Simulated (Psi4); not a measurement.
# BHLYP/aug-cc-pVDZ run of SiH3Cl (chlorosilane)

What is the vertical singlet–triplet gap of SiH3Cl (chlorosilane) at BHLYP/aug-cc-pVDZ? 

The results are computed with Psi4 1.11.

6 further runs of the same task are left out: 4 that didn't finish, 2 set aside as unsound or not needed.

**Measured values to compare with.**

NIST CCCBDB quotes, for the gas: dipole moment 1.31 D.

How close the calculation comes is told below.

### 1 The structure to begin with

The species is SiH3Cl (5 atoms), meant as a singlet with charge 0. As SMILES, `[SiH3]Cl`. Geometry: relaxed at PBE0-D4/def2-TZVP.

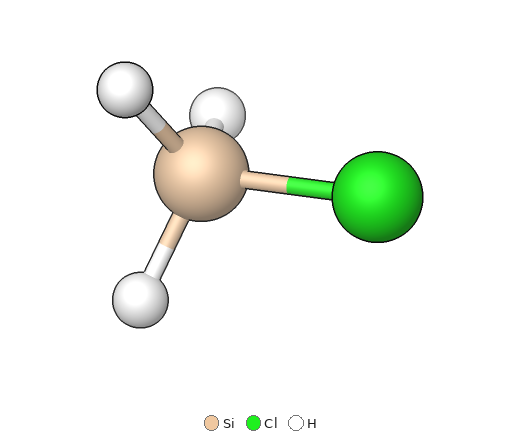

The structure, seen from a chosen angle (silicon light orange, chlorine green, hydrogen white).

### 2 Energy and gradient at BHLYP/aug-cc-pVDZ

Contents of input.in:

```
memory 1600 MB

molecule {
  0 1
  Si
  Cl 1 2.053528
  H 1 1.480811 2 108.52006
  H 1 1.480713 3 110.40053 2 118.82183
  H 1 1.480741 4 110.40279 3 -122.35535
  symmetry c1
  no_reorient
  no_com
}

set globals {
  basis                aug-cc-pVDZ
  reference            rks
  puream               true
  e_convergence        1e-09
  d_convergence        1e-08
  scf_type             pk
  dft_radial_points    99
  dft_spherical_points 590
}

e, wfn = gradient('bhhlyp', return_wfn=True)
oeprop(wfn, 'LOWDIN_CHARGES', 'QUADRUPOLE', 'WIBERG_LOWDIN_INDICES', title='BHHLYP')
```

Run with:

```console
psi4 input.in input.out -n 1
```

input.out:

```text
[...]
  Running in c1 symmetry.
[...]
  Nuclear repulsion =   86.337215321906783
[...]
  Multiplicity = 1
[...]
  Nalpha       = 17
  Nbeta        = 17
[...]
    Number of basis functions: 81
[...]
   @RKS iter   1:  -751.51552099245760   -3.03354e-01   2.06101e-03 ADIIS/DIIS
[...]
   @RKS iter   9:  -751.53468435568152   -1.02318e-12   2.11336e-09 DIIS
[...]
    Orbital Energies [Eh]
    ---------------------
    Doubly Occupied:
       1A   -102.804752     2A    -67.209747     3A     -9.884197
       4A     -7.533447     5A     -7.528670     6A     -7.528670
       7A     -5.661395     8A     -3.926580     9A     -3.923668
      10A     -3.923668    11A     -0.944229    12A     -0.632304
      13A     -0.455642    14A     -0.449697    15A     -0.449689
      16A     -0.377351    17A     -0.377345
[...]
  @RKS Final Energy:  -751.53468435568152
   => Energetics <=
    Nuclear Repulsion Energy =             86.3372153219067826
    One-Electron Energy =               -1210.0712590519140122
    Two-Electron Energy =                 398.0145464446467827
    DFT Exchange-Correlation Energy =     -25.8151870703211976
    Empirical Dispersion Energy =           0.0000000000000000
    VV10 Nonlocal Energy =                  0.0000000000000000
    Total Energy =                       -751.5346843556815202
[...]
  -Total Gradient:
     Atom            X                  Y                   Z
    ------   -----------------  -----------------  -----------------
       1       -0.000006590684    -0.000034659762     0.014713820863
       2       -0.000000045708     0.000003264521    -0.012427227950
       3       -0.000001399663     0.000687608344    -0.000765446366
       4       -0.000566172836    -0.000324972334    -0.000758520594
       5        0.000574259698    -0.000331260015    -0.000761302132
[...]
 Multipole Moments:
 ------------------------------------------------------------------------------------
     Multipole            Electronic (a.u.)      Nuclear  (a.u.)        Total (a.u.)
 ------------------------------------------------------------------------------------
 L = 1.  Multiply by 2.5417464519 to convert [e a0] to [Debye]
 Dipole X            :          0.0000010           -0.0000018           -0.0000009
 Dipole Y            :         -0.0002519            0.0001725           -0.0000794
 Dipole Z            :          4.6715334           -5.2501854           -0.5786520
 Magnitude           :                                                    0.5786520
 L = 2.  Multiply by 1.3450342976 to convert [e a0^2] to [Debye ang]
 Quadrupole XX       :        -31.4460746           10.5593352          -20.8867394
 Quadrupole XY       :          0.0002611           -0.0002603            0.0000007
[...]
```

It took 43 s on 1 thread of Intel Xeon Platinum 8259CL at 2.50GHz (Skylake/Cascade Lake), shared host; peak memory 1 GiB.

### 3 The triplet: the energy at UBHLYP/aug-cc-pVDZ

Contents of job.json:

```json
{
 "schema_name": "qcschema_input",
 "schema_version": 1,
 "molecule": {
  "schema_name": "qcschema_molecule",
  "schema_version": 2,
  "symbols": ["Si", "Cl", "H", "H", "H"],
  "geometry": [-0.21164933, 0.03514891, -0.05839254, 3.47388353, -0.97037436, 0.62342065, -1.79694057, -0.92275327, 2.03920346, -1.01043656, -1.10681259, -2.48480088, -0.36055974, 2.82589645, -0.19785433],
  "molecular_charge": 0,
  "molecular_multiplicity": 3,
  "fix_symmetry": "c1",
  "fix_com": true,
  "fix_orientation": true
 },
 "driver": "energy",
 "model": {
  "method": "bhhlyp",
  "basis": "aug-cc-pVDZ"
 },
 "keywords": {
  "reference": "uks",
  "puream": true,
  "e_convergence": 1e-09,
  "d_convergence": 1e-08,
  "scf_type": "pk",
  "dft_radial_points": 99,
  "dft_spherical_points": 590,
  "maxiter": 100,
  "scf_properties": ["QUADRUPOLE", "MULLIKEN_CHARGES", "DIPOLE"]
 }
}
```

Run with:

```console
psi4 --qcschema job.json -n 1 --memory 1600MB
```

stdout (excerpt; [...] marks lines left out):

```text
[...]
  Running in c1 symmetry.
[...]
  Nuclear repulsion =   86.337218276030725
[...]
  Multiplicity = 3
[...]
  Nalpha       = 18
  Nbeta        = 16
[...]
    Number of basis functions: 81
[...]
   @UKS iter   1:  -751.22398202932811   -1.18144e-02   2.57646e-03 ADIIS/DIIS
[...]
   @UKS iter  38:  -751.26435259131699   -3.29692e-12   3.93789e-09 DIIS
[...]
   @S^2 Observed:                2.010229752E+00
[...]
  @UKS Final Energy:  -751.26435259131699
   => Energetics <=
    Nuclear Repulsion Energy =             86.3372182760307254
    One-Electron Energy =               -1208.4372169784260223
    Two-Electron Energy =                 396.5944971046227465
    DFT Exchange-Correlation Energy =     -25.7588509935444137
    Empirical Dispersion Energy =           0.0000000000000000
    VV10 Nonlocal Energy =                  0.0000000000000000
    Total Energy =                       -751.2643525913171061
[...]
 Multipole Moments:
 ------------------------------------------------------------------------------------
     Multipole            Electronic (a.u.)      Nuclear  (a.u.)        Total (a.u.)
 ------------------------------------------------------------------------------------
 L = 1.  Multiply by 2.5417464519 to convert [e a0] to [Debye]
 Dipole X            :        -52.4095185           52.9249925            0.5154740
 Dipole Y            :         15.0027169          -15.2079488           -0.2052319
 Dipole Z            :         -8.9307448            9.1372037            0.2064590
 Magnitude           :                                                    0.5919957
 L = 2.  Multiply by 1.3450342976 to convert [e a0^2] to [Debye ang]
 Quadrupole XX       :       -236.1454371          210.1608522          -25.9845849
 Quadrupole XY       :         56.9157188          -55.6530048            1.2627140
[...]
  Mulliken Charges: (a.u.)
   Center  Symbol    Alpha    Beta     Spin     Total
       1    SI     7.82334  6.91614  0.90721 -0.73948
       2    CL     8.84898  8.09280  0.75618  0.05822
       3     H     0.50337  0.26203  0.24133  0.23460
       4     H     0.41214  0.36452  0.04763  0.22334
       5     H     0.41217  0.36452  0.04765  0.22332
   Total alpha = 18.00000, Total beta = 16.00000, Total charge =  0.00000
[...]
```

The result, in JSON:

```text
{
 "driver": "energy",
 "model": {
  "method": "bhhlyp",
  "basis": "aug-cc-pVDZ"
 },
 "success": true,
 "return_result": -751.264352591317,
 "properties": {
  "calcinfo_nbasis": 81,
  "calcinfo_nmo": 81,
  "calcinfo_nalpha": 18,
  "calcinfo_nbeta": 16,
  "calcinfo_natom": 5,
  "nuclear_repulsion_energy": 86.33721827603073,
  "return_energy": -751.264352591317,
  "scf_one_electron_energy": -1208.437216978426,
  "scf_two_electron_energy": 396.59449710462275,
  "scf_xc_energy": -25.758850993544414,
  "scf_dipole_moment": [0.515474024328924, -0.2052318536267368, 0.2064589525577567],
  "scf_total_energy": -751.264352591317,
  "scf_iterations": 38
 }
}
```

Run time: 71 s. Hardware: 1 thread of Intel Xeon Platinum 8259CL at 2.50GHz (Skylake/Cascade Lake), shared host; peak memory 1 GiB.

### 4 Results

At BHLYP/aug-cc-pVDZ:

| quantity | value |
| --- | --- |
| singlet: total energy | -751.53468 Eh |
| singlet: dipole moment | 1.47 D |
| singlet: HOMO energy | -10.27 eV |
| singlet: LUMO energy | 0.16 eV |
| singlet: HOMO–LUMO gap | 10.43 eV |
| singlet: largest force on an atom | 0.757 eV/Å |
| triplet: total energy | -751.26435 Eh |
| triplet: dipole moment | 1.50 D |
| triplet: HOMO energy (highest over α and β) | -3.09 eV |
| triplet: ⟨S²⟩ | 2.010 |
| vertical energy of the triplet above the singlet | 7.356 eV |

**Reading.** At this shape the triplet lies 7.36 eV (170 kcal/mol) above the singlet. The largest force (singlet) is 0.76 eV/Å: the shape isn't a stationary point for this species at this level. At BHLYP/aug-cc-pVDZ: The measured dipole moment is 1.31 D (NIST CCCBDB); the computed value is 0.16 D (12 %) too high.
